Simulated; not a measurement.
**C₃H₇Al: one molecule under many settings**

How do the results and run time of C₃H₇Al respond when the settings are drawn wide?

Program: an electronic-structure code, Gaussian basis. Level of theory: the settings change from run to run. These are calculated values, not measurements.

## (1) The relaxed structure

The geometry comes from an earlier relaxation with PBE0-D4 in a triple-zeta def2 set; it is a stationary point, not always the lowest conformer.

SMILES `[CH3][Al]1[CH2][CH2]1`, 11 atoms, charge 0, spin multiplicity 1.

Atoms are counted from 1 here; the program's logs count them from 0.

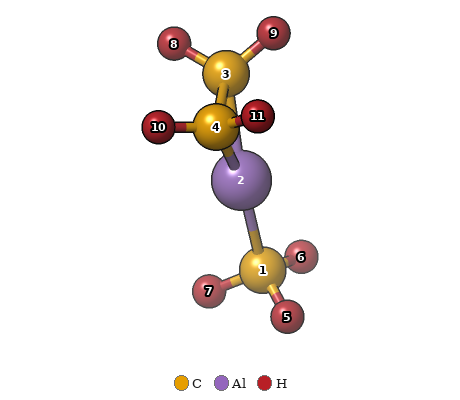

The structure; carbon amber, aluminium purple, hydrogen red; atoms are numbered from 1 in the order of the file.

## (2) PBE0-DH/cc-pVTZ-DK

Options: multiplicity 3, the search for lower states set to full.

Input file in.yaml:

```yaml
crystal:
  periodic: [false, false, false]
  atoms:
    - {symbol: C, position_ang: [-1.177860, 1.754879, -0.695873]}
    - {symbol: Al, position_ang: [-0.132760, 0.233812, -0.088547]}
    - {symbol: C, position_ang: [0.569280, -0.977093, 1.204100]}
    - {symbol: C, position_ang: [0.985279, -1.294345, -0.299552]}
    - {symbol: H, position_ang: [-0.790885, 2.167313, -1.630006]}
    - {symbol: H, position_ang: [-1.209083, 2.548745, 0.053610]}
    - {symbol: H, position_ang: [-2.209847, 1.438030, -0.879088]}
    - {symbol: H, position_ang: [-0.035802, -1.749593, 1.676961]}
    - {symbol: H, position_ang: [1.402976, -0.716562, 1.855068]}
    - {symbol: H, position_ang: [0.610193, -2.244040, -0.678989]}
    - {symbol: H, position_ang: [2.053809, -1.218248, -0.496982]}
basis:
  gaussian: {orbitals: cc-pVTZ-DK}
magnetization: {spin_polarized: true, initial_magnetization: 2}
hamiltonian: {xc: {name: PBE0-DH}}
scf: {lower_state_search: full}
output: {forces: true}
```

Command:

```console
$ dft run in.yaml --threads 2 --pin off --events-out ev --progress --plain --max-ram 4352MiB
```

The log of the run:

```text
Functional definition: PBE0-DH
  name "PBE0-DH"
  cite "Brémond & Adamo, J. Chem. Phys. 135, 024106 (2011) doi:10.1063/1.3604569"
  cite "Perdew, Burke & Ernzerhof, Phys. Rev. Lett. 77, 3865 (1996) doi:10.1103/PhysRevLett.77.3865"
  parameter a = 1/2
  parameter c = 1/8
  exchange = (1 - a)*pbe_x + a*exact_x
  correlation = (1 - c)*pbe_c + c*(mp2_os + mp2_ss)
1253 factors; integrals over basis functions are off by at most 1.1e-3 eV
mean field evaluation 1: about -9814.0195 eV, gradient 3.9e1 eV
mean field evaluation 2: about -9814.1181 eV, gradient 3.9e1 eV
mean field evaluation 4: about -9821.2231 eV, gradient 2.1e0 eV
mean field evaluation 8: about -9821.2802 eV, gradient 4.3e-1 eV
mean field evaluation 16: about -9822.0515 eV, gradient 2.3e-1 eV
mean field evaluation 32: about -9822.0274 eV, gradient 1.4e0 eV
mean field evaluation 64: about -9821.6728 eV, gradient 4.1e0 eV
mean field evaluation 96: about -9671.7765 eV, gradient 1.4e2 eV
mean field evaluation 128: about -9822.0429 eV, gradient 1.3e-4 eV
mean field evaluation 160: about -9822.0429 eV, gradient 3.1e-4 eV
mean field evaluation 192: about -9821.2135 eV, gradient 2.3e0 eV
mean field evaluation 224: about -9822.0337 eV, gradient 8.2e-1 eV
mean field evaluation 256: about -9821.3300 eV, gradient 7.8e-1 eV
mean field -9822.04287712 eV, -360.9534181145 hartree, gradient 2.8e-6 eV, S^2 2.015645; 13 other end points of the search recorded, 0 dependent functions left out
8 core orbitals not correlated: weight in the atoms' cores, before any rotation towards them, 1.000 or more for the frozen orbitals, at most 0.000 for the correlated occupied ones
reference -9822.04290152 eV, -360.9534190109 hartree; 12, 10 occupied and 202, 204 virtual orbitals, 1253 factors
second order -19.79518574 eV of doubles, -0.00000000 eV of singles
the calculation of the forces begins
Total energy: -9824.51729973 eV, -361.0443514682 hartree
Relativity: scalar
Atom 0 at    -1.177860     1.754879    -0.695873 Å, force    -0.765596     0.057141    -0.173348 eV/Å
Atom 1 at    -0.132760     0.233812    -0.088547 Å, force    -1.673659     3.105995    -1.129729 eV/Å
Atom 2 at     0.569280    -0.977093     1.204100 Å, force     2.341246    -3.065808    -1.337080 eV/Å
Atom 3 at     0.985279    -1.294345    -0.299552 Å, force     1.019598    -2.096992     3.353679 eV/Å
Atom 4 at    -0.790885     2.167313    -1.630006 Å, force     0.064159    -0.030604     0.191088 eV/Å
Atom 5 at    -1.209083     2.548745     0.053610 Å, force     0.143253    -0.094733    -0.124338 eV/Å
Atom 6 at    -2.209847     1.438030    -0.879088 Å, force     0.182043     0.212061    -0.014055 eV/Å
Atom 7 at    -0.035802    -1.749593     1.676961 Å, force    -0.448425     0.331424    -0.324682 eV/Å
Atom 8 at     1.402976    -0.716562     1.855068 Å, force    -0.153618     0.572107    -0.285462 eV/Å
Atom 9 at     0.610193    -2.244040    -0.678989 Å, force    -0.499523     0.379882    -0.087184 eV/Å
Atom 10 at     2.053809    -1.218248    -0.496982 Å, force    -0.209477     0.629528    -0.068889 eV/Å
Dipole moment:     0.126661    -0.279544     0.095401 e Å
```

Wall time 92 s (2 threads of Arm Neoverse V1, shared host); peak memory 1.1 GiB.

Largest force 4.085 eV/Å, dipole 1.54 D, ⟨S²⟩ 2.016.

## (3) CCSD(T)/def2-SVP

This run has atoms shaken by 0.08 Å, correlated electrons set to outside_noble_gas.

Input file in.yaml:

```yaml
crystal:
  periodic: [false, false, false]
  atoms:
    - {symbol: C, position_ang: [-1.118795, 1.706193, -0.760727]}
    - {symbol: Al, position_ang: [-0.020574, 0.238461, -0.235229]}
    - {symbol: C, position_ang: [0.488130, -1.008562, 1.158944]}
    - {symbol: C, position_ang: [0.918319, -1.335348, -0.383984]}
    - {symbol: H, position_ang: [-0.767005, 2.139877, -1.660675]}
    - {symbol: H, position_ang: [-1.204034, 2.483106, 0.047258]}
    - {symbol: H, position_ang: [-2.179417, 1.324963, -0.767166]}
    - {symbol: H, position_ang: [0.001135, -1.727694, 1.557268]}
    - {symbol: H, position_ang: [1.510929, -0.728101, 1.839479]}
    - {symbol: H, position_ang: [0.553535, -2.269884, -0.607829]}
    - {symbol: H, position_ang: [1.945434, -1.170076, -0.482438]}
basis:
  gaussian: {orbitals: def2-SVP}
hamiltonian: {xc: {name: HF}}
correlation: {method: ccsd_t, electrons: outside_noble_gas}
```

The command is unchanged.

The log of the run:

```text
Functional definition: HF
  name "HF"
  cite "Fock, Z. Phys. 61, 126 (1930) doi:10.1007/BF01340294"
  parent pbe
  exchange = exact_x
  correlation = 0
959 factors; integrals over basis functions are off by at most 1.2e-3 eV
mean field evaluation 1: about -9773.8570 eV, gradient 3.6e1 eV
mean field evaluation 2: about -9773.8624 eV, gradient 3.6e1 eV
mean field evaluation 4: about -9777.5309 eV, gradient 3.1e0 eV
mean field evaluation 8: about -9777.5745 eV, gradient 2.6e-4 eV
mean field evaluation 16: about -9777.5704 eV, gradient 2.0e-1 eV
mean field -9777.57450086 eV, -359.3192354286 hartree, gradient 1.6e-6 eV, S^2 0.000000; 0 other end points of the search recorded, 0 dependent functions left out
8 core orbitals not correlated: weight in the atoms' cores, before any rotation towards them, 1.000 or more for the frozen orbitals, at most 0.000 for the correlated occupied ones
reference -9777.57450086 eV, -359.3192354286 hartree; 11, 11 occupied and 76, 76 virtual orbitals, 959 factors
second order -13.31096379 eV of doubles, -0.00000000 eV of singles
cycle   1  -14.18109703 eV  change   -8.7e-1 eV  update   8.0e-2
cycle   2  -14.57575708 eV  change   -3.9e-1 eV  update   2.6e-2
cycle   3  -14.63552232 eV  change   -6.0e-2 eV  update   1.0e-2
cycle   4  -14.63418260 eV  change    1.3e-3 eV  update   2.9e-3
cycle   5  -14.63381301 eV  change    3.7e-4 eV  update   1.0e-3
cycle   6  -14.63360433 eV  change    2.1e-4 eV  update   3.4e-4
cycle   7  -14.63357246 eV  change    3.2e-5 eV  update   1.3e-4
cycle   8  -14.63358994 eV  change   -1.7e-5 eV  update   6.3e-5
cycle   9  -14.63357510 eV  change    1.5e-5 eV  update   3.0e-5
cycle  10  -14.63356725 eV  change    7.8e-6 eV  update   1.4e-5
perturbative correction -0.46724474 eV, -0.0171709274 hartree
Total energy: -9792.67531284 eV, -359.8741800333 hartree
```

Wall time 4.7 s (2 threads of Arm Neoverse V1, shared host); peak memory 0.35 GiB.

T1 0.011.

## (4) wB97/STO-3G

Options: unrestricted orbitals, high accuracy.

Input file in.yaml:

```yaml
crystal:
  periodic: [false, false, false]
  atoms:
    - {symbol: C, position_ang: [-1.177860, 1.754879, -0.695873]}
    - {symbol: Al, position_ang: [-0.132760, 0.233812, -0.088547]}
    - {symbol: C, position_ang: [0.569280, -0.977093, 1.204100]}
    - {symbol: C, position_ang: [0.985279, -1.294345, -0.299552]}
    - {symbol: H, position_ang: [-0.790885, 2.167313, -1.630006]}
    - {symbol: H, position_ang: [-1.209083, 2.548745, 0.053610]}
    - {symbol: H, position_ang: [-2.209847, 1.438030, -0.879088]}
    - {symbol: H, position_ang: [-0.035802, -1.749593, 1.676961]}
    - {symbol: H, position_ang: [1.402976, -0.716562, 1.855068]}
    - {symbol: H, position_ang: [0.610193, -2.244040, -0.678989]}
    - {symbol: H, position_ang: [2.053809, -1.218248, -0.496982]}
basis:
  gaussian: {orbitals: STO-3G}
magnetization: {spin_polarized: true, initial_magnetization: 0}
hamiltonian: {xc: {name: wB97}}
accuracy: high
output: {forces: true}
```

Launched as before.

The log of the run:

```text
Functional definition: wB97
  name "wB97"
  cite "Chai & Head-Gordon, J. Chem. Phys. 128, 084106 (2008) doi:10.1063/1.2834918"
  cite "Becke, J. Chem. Phys. 107, 8554 (1997) doi:10.1063/1.475007"
  parameter omega = 0.4/bohr
  parameter cx1 = 1.13116
  parameter cx2 = -2.74915
  parameter cx3 = 12.0900
  parameter cx4 = -5.71642
  parameter css1 = -2.55352
  parameter css2 = 11.8926
  parameter css3 = -26.9452
  parameter css4 = 17.0927
  parameter cos1 = 3.99051
  parameter cos2 = -17.0066
  parameter cos3 = 1.07292
  parameter cos4 = 8.88211
  # The coefficients of nought are those of the uniform gas.
  exchange = spin_sum(e_x_unif_sr(omega)*poly(b97_u_x, 1, cx1, cx2, cx3, cx4)) + exact_x_lr(omega)
  correlation = spin_sum(e_c_pw_same_spin*poly(b97_u_same, 1, css1, css2, css3, css4))
      + integral(e_c_pw_opposite_spin*poly(b97_u_opposite, 1, cos1, cos2, cos3, cos4))
615 factors; integrals over basis functions are off by at most 4.0e-9 eV
333 factors; integrals over basis functions are off by at most 1.2e-9 eV
mean field evaluation 1: about -9700.9919 eV, gradient 1.3e1 eV
mean field evaluation 2: about -9702.1611 eV, gradient 6.4e0 eV
mean field evaluation 4: about -9702.4233 eV, gradient 2.9e-1 eV
mean field evaluation 8: about -9702.2922 eV, gradient 3.6e-3 eV
mean field evaluation 16: about -9702.2922 eV, gradient 5.0e-7 eV
mean field -9702.29219244 eV, -356.5526616224 hartree, gradient 4.6e-8 eV, S^2 0.000000; 0 other end points of the search recorded, 0 dependent functions left out
the calculation of the forces begins
reference -9702.29219172 eV, -356.5526615957 hartree; 19, 19 occupied and 12, 12 virtual orbitals, 615 factors
Total energy: -9702.29219172 eV, -356.5526615957 hartree
Atom 0 at    -1.177860     1.754879    -0.695873 Å, force     0.542072    -1.066093     0.390458 eV/Å
Atom 1 at    -0.132760     0.233812    -0.088547 Å, force     0.935336    -1.423388     0.561304 eV/Å
Atom 2 at     0.569280    -0.977093     1.204100 Å, force    -0.777593     1.241151    -0.792457 eV/Å
Atom 3 at     0.985279    -1.294345    -0.299552 Å, force    -0.936672     1.359339    -0.232455 eV/Å
Atom 4 at    -0.790885     2.167313    -1.630006 Å, force     0.020890     0.106749    -0.052432 eV/Å
Atom 5 at    -1.209083     2.548745     0.053610 Å, force     0.010499     0.118086     0.002490 eV/Å
Atom 6 at    -2.209847     1.438030    -0.879088 Å, force    -0.039191     0.039212    -0.023744 eV/Å
Atom 7 at    -0.035802    -1.749593     1.676961 Å, force    -0.094871    -0.174880     0.082533 eV/Å
Atom 8 at     1.402976    -0.716562     1.855068 Å, force     0.180232     0.013823     0.115593 eV/Å
Atom 9 at     0.610193    -2.244040    -0.678989 Å, force    -0.055599    -0.204174    -0.042387 eV/Å
Atom 10 at     2.053809    -1.218248    -0.496982 Å, force     0.214896    -0.009826    -0.008902 eV/Å
Dipole moment:    -0.263222     0.396427    -0.156612 e Å
```

Wall time 16 s (2 threads of Arm Neoverse V1, shared host); peak memory 0.67 GiB.

Largest force 1.793 eV/Å, dipole 2.41 D, ⟨S²⟩ 0.000.

## (5) PBE/aug-cc-pVTZ

Options: D3(BJ) dispersion.

Changes to in.yaml since step 4:

```diff
@@ -15,6 +15,4 @@
 basis:
-  gaussian: {orbitals: STO-3G}
-magnetization: {spin_polarized: true, initial_magnetization: 0}
-hamiltonian: {xc: {name: wB97}}
-accuracy: high
+  gaussian: {orbitals: aug-cc-pVTZ}
+hamiltonian: {xc: {name: PBE}, dispersion: d3bj}
 output: {forces: true}
```

The command is unchanged.

The log of the run:

```text
Functional definition: PBE
  name "PBE"
  cite "Perdew, Burke & Ernzerhof, Phys. Rev. Lett. 77, 3865 (1996) doi:10.1103/PhysRevLett.77.3865"
  parent pbe
  parameter kappa = 0.804
  parameter beta = 0.06672455060314922
  exchange = pbe_x(kappa = kappa, mu = beta*pi^2/3)
  correlation = pbe_c(beta = beta)
1391 factors; their error is unknown
mean field evaluation 1: about -9785.3235 eV, gradient 1.1e2 eV
mean field evaluation 2: about -9684.8508 eV, gradient 1.8e2 eV
mean field evaluation 4: about -9811.6801 eV, gradient 3.0e1 eV
mean field evaluation 8: about -9813.7897 eV, gradient 8.0e-2 eV
mean field evaluation 16: about -9813.7513 eV, gradient 1.4e-3 eV
mean field -9813.75129760 eV, -360.6487081873 hartree, gradient 2.0e-5 eV, S^2 0.000000; 0 other end points of the search recorded, 0 dependent functions left out
the calculation of the forces begins
reference -9813.75137537 eV, -360.6487110452 hartree; 19, 19 occupied and 330, 330 virtual orbitals, 1391 factors
Total energy: -9813.93016031 eV, -360.6552812707 hartree
Atom 0 at    -1.177860     1.754879    -0.695873 Å, force     0.014484     0.019592    -0.000913 eV/Å
Atom 1 at    -0.132760     0.233812    -0.088547 Å, force    -0.143529     0.212988    -0.083815 eV/Å
Atom 2 at     0.569280    -0.977093     1.204100 Å, force     0.022852    -0.055385     0.128066 eV/Å
Atom 3 at     0.985279    -1.294345    -0.299552 Å, force     0.077393    -0.095890    -0.069105 eV/Å
Atom 4 at    -0.790885     2.167313    -1.630006 Å, force     0.067488     0.074907    -0.174894 eV/Å
Atom 5 at    -1.209083     2.548745     0.053610 Å, force    -0.010185     0.144988     0.138562 eV/Å
Atom 6 at    -2.209847     1.438030    -0.879088 Å, force    -0.187927    -0.061829    -0.032423 eV/Å
Atom 7 at    -0.035802    -1.749593     1.676961 Å, force    -0.124242    -0.137113     0.102367 eV/Å
Atom 8 at     1.402976    -0.716562     1.855068 Å, force     0.150865     0.058688     0.136196 eV/Å
Atom 9 at     0.610193    -2.244040    -0.678989 Å, force    -0.070629    -0.178674    -0.089324 eV/Å
Atom 10 at     2.053809    -1.218248    -0.496982 Å, force     0.203430     0.017727    -0.054718 eV/Å
Dipole moment:    -0.184607     0.277001    -0.109489 e Å
```

It took 9.5 s on 2 threads of Arm Neoverse V1, shared host; peak memory 0.51 GiB.

Largest force 0.270 eV/Å, dipole 1.68 D.

## (6) revPBE0/cc-pVTZ

Changes to in.yaml since step 5:

```diff
@@ -15,4 +15,4 @@
 basis:
-  gaussian: {orbitals: aug-cc-pVTZ}
-hamiltonian: {xc: {name: PBE}, dispersion: d3bj}
+  gaussian: {orbitals: cc-pVTZ}
+hamiltonian: {xc: {name: revPBE0}}
 output: {forces: true}
```

Same command.

The log of the run:

```text
Functional definition: revPBE0
  name "revPBE0"
  cite "Zhang & Yang, Phys. Rev. Lett. 80, 890 (1998) doi:10.1103/PhysRevLett.80.890"
  cite "Adamo & Barone, J. Chem. Phys. 110, 6158 (1999) doi:10.1063/1.478522"
  cite "Perdew, Burke & Ernzerhof, Phys. Rev. Lett. 77, 3865 (1996) doi:10.1103/PhysRevLett.77.3865"
  parameter a = 0.25
  parameter kappa = 1.245
  parameter beta = 0.06672455060314922
  exchange = (1 - a)*pbe_x(kappa = kappa, mu = beta*pi^2/3) + a*exact_x
  correlation = pbe_c(beta = beta)
1224 factors; their error is unknown
mean field evaluation 1: about -9805.3237 eV, gradient 7.7e1 eV
mean field evaluation 2: about -9791.9129 eV, gradient 9.7e1 eV
mean field evaluation 4: about -9819.2960 eV, gradient 7.2e0 eV
mean field evaluation 8: about -9819.4161 eV, gradient 2.4e-2 eV
mean field evaluation 16: about -9819.4241 eV, gradient 3.0e-5 eV
mean field -9819.42409770 eV, -360.8571797459 hartree, gradient 3.0e-5 eV, S^2 0.000000; 0 other end points of the search recorded, 0 dependent functions left out
the calculation of the forces begins
reference -9819.42414090 eV, -360.8571813335 hartree; 19, 19 occupied and 203, 203 virtual orbitals, 1224 factors
Total energy: -9819.42414090 eV, -360.8571813335 hartree
Atom 0 at    -1.177860     1.754879    -0.695873 Å, force    -0.074431     0.118873    -0.044406 eV/Å
Atom 1 at    -0.132760     0.233812    -0.088547 Å, force    -0.068885     0.103261    -0.040141 eV/Å
Atom 2 at     0.569280    -0.977093     1.204100 Å, force     0.038694    -0.088146     0.196465 eV/Å
Atom 3 at     0.985279    -1.294345    -0.299552 Å, force     0.120688    -0.150085    -0.103086 eV/Å
Atom 4 at    -0.790885     2.167313    -1.630006 Å, force    -0.009680     0.013440    -0.005053 eV/Å
Atom 5 at    -1.209083     2.548745     0.053610 Å, force    -0.008932     0.012656    -0.006365 eV/Å
Atom 6 at    -2.209847     1.438030    -0.879088 Å, force    -0.009978     0.008993    -0.005011 eV/Å
Atom 7 at    -0.035802    -1.749593     1.676961 Å, force     0.002744    -0.002037     0.004837 eV/Å
Atom 8 at     1.402976    -0.716562     1.855068 Å, force     0.001294    -0.005364     0.004900 eV/Å
Atom 9 at     0.610193    -2.244040    -0.678989 Å, force     0.006074    -0.005341    -0.000764 eV/Å
Atom 10 at     2.053809    -1.218248    -0.496982 Å, force     0.002411    -0.006250    -0.001375 eV/Å
Dipole moment:    -0.193619     0.291623    -0.115109 e Å
```

Run time: 6 s. Hardware: 2 threads of Arm Neoverse V1, shared host; peak memory 0.49 GiB.

Largest force 0.219 eV/Å, dipole 1.77 D.

## (7) wB97/STO-3G

Options: relativity set to scalar.

Changes to in.yaml since step 6:

```diff
@@ -15,4 +15,4 @@
 basis:
-  gaussian: {orbitals: cc-pVTZ}
-hamiltonian: {xc: {name: revPBE0}}
+  gaussian: {orbitals: STO-3G}
+hamiltonian: {xc: {name: wB97}, pseudopotentials: {relativity: scalar}}
 output: {forces: true}
```

Launched as before.

The log of the run:

```text
Functional definition: wB97
  name "wB97"
  cite "Chai & Head-Gordon, J. Chem. Phys. 128, 084106 (2008) doi:10.1063/1.2834918"
  cite "Becke, J. Chem. Phys. 107, 8554 (1997) doi:10.1063/1.475007"
  parameter omega = 0.4/bohr
  parameter cx1 = 1.13116
  parameter cx2 = -2.74915
  parameter cx3 = 12.0900
  parameter cx4 = -5.71642
  parameter css1 = -2.55352
  parameter css2 = 11.8926
  parameter css3 = -26.9452
  parameter css4 = 17.0927
  parameter cos1 = 3.99051
  parameter cos2 = -17.0066
  parameter cos3 = 1.07292
  parameter cos4 = 8.88211
  # The coefficients of nought are those of the uniform gas.
  exchange = spin_sum(e_x_unif_sr(omega)*poly(b97_u_x, 1, cx1, cx2, cx3, cx4)) + exact_x_lr(omega)
  correlation = spin_sum(e_c_pw_same_spin*poly(b97_u_same, 1, css1, css2, css3, css4))
      + integral(e_c_pw_opposite_spin*poly(b97_u_opposite, 1, cos1, cos2, cos3, cos4))
394 factors; integrals over basis functions are off by at most 7.9e-5 eV
201 factors; integrals over basis functions are off by at most 3.6e-6 eV
mean field evaluation 1: about -9710.9593 eV, gradient 1.9e1 eV
mean field evaluation 2: about -9712.1135 eV, gradient 9.1e0 eV
mean field evaluation 4: about -9712.3743 eV, gradient 4.1e-1 eV
mean field evaluation 8: about -9712.2552 eV, gradient 6.9e-3 eV
mean field -9712.25522075 eV, -356.9187961596 hartree, gradient 2.1e-5 eV, S^2 0.000000; 0 other end points of the search recorded, 0 dependent functions left out
the calculation of the forces begins
reference -9712.25521391 eV, -356.9187959082 hartree; 19, 19 occupied and 12, 12 virtual orbitals, 394 factors
Total energy: -9712.25521391 eV, -356.9187959082 hartree
Relativity: scalar
Atom 0 at    -1.177860     1.754879    -0.695873 Å, force     0.538154    -1.061207     0.388401 eV/Å
Atom 1 at    -0.132760     0.233812    -0.088547 Å, force     0.936101    -1.424222     0.561698 eV/Å
Atom 2 at     0.569280    -0.977093     1.204100 Å, force    -0.779913     1.243606    -0.788111 eV/Å
Atom 3 at     0.985279    -1.294345    -0.299552 Å, force    -0.936253     1.359709    -0.237928 eV/Å
Atom 4 at    -0.790885     2.167313    -1.630006 Å, force     0.022806     0.104868    -0.052345 eV/Å
Atom 5 at    -1.209083     2.548745     0.053610 Å, force     0.012052     0.116544     0.004032 eV/Å
Atom 6 at    -2.209847     1.438030    -0.879088 Å, force    -0.038456     0.037055    -0.023082 eV/Å
Atom 7 at    -0.035802    -1.749593     1.676961 Å, force    -0.095448    -0.175688     0.082820 eV/Å
Atom 8 at     1.402976    -0.716562     1.855068 Å, force     0.181099     0.014085     0.116039 eV/Å
Atom 9 at     0.610193    -2.244040    -0.678989 Å, force    -0.056058    -0.205062    -0.042599 eV/Å
Atom 10 at     2.053809    -1.218248    -0.496982 Å, force     0.215917    -0.009688    -0.008926 eV/Å
Dipole moment:    -0.262848     0.395756    -0.156364 e Å
```

Run time: 2.3 s. Hardware: 2 threads of Arm Neoverse V1, shared host.

Largest force 1.794 eV/Å, dipole 2.40 D.

[end of part 1 of 2]
